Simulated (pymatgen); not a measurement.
# X-ray and neutron powder patterns of KHg₂

KHg₂, orthorhombic, space group Imma (No. 74), a = 5.160 Å, b = 8.100 Å and c = 8.770 Å. Both patterns were computed from this one structure by kinematic theory, for Co Kα₁ radiation (1.7890 Å) and neutrons of 1 Å (nuclear scattering alone). The axis d doesn’t depend on the wavelength, so lines of the same planes stand at the same place.

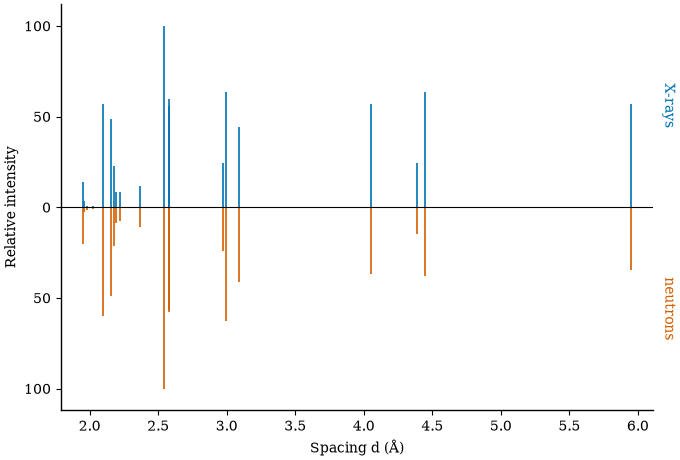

(103), at d = 2.543 Å, is the strongest line with both in the range shown. (101) goes from 64 % with X-rays to 38 % with neutrons. X-rays scatter from electrons, so Hg with 80 of them outweighs K with 19, and the atoms' scattering falls off towards small d. Neutrons scatter from nuclei, without such a fall-off, and with scattering lengths that have nothing to do with the number of electrons: 12.7 fm for Hg and 3.7 fm for K. The X-ray pattern was computed with the atoms at rest, the neutron pattern with B factors of 0.4 to 0.6 Å². Both patterns are scaled to their strongest line in the range shown; lines under about 1 % are missing.

Wall times of the underlying runs (pymatgen, KHg2), all on 1 thread of Arm Neoverse N1, shared host:

| run | wall time |
| --- | --- |
| X-ray powder pattern | 2.9 s |
| neutron powder pattern | 3.2 s |
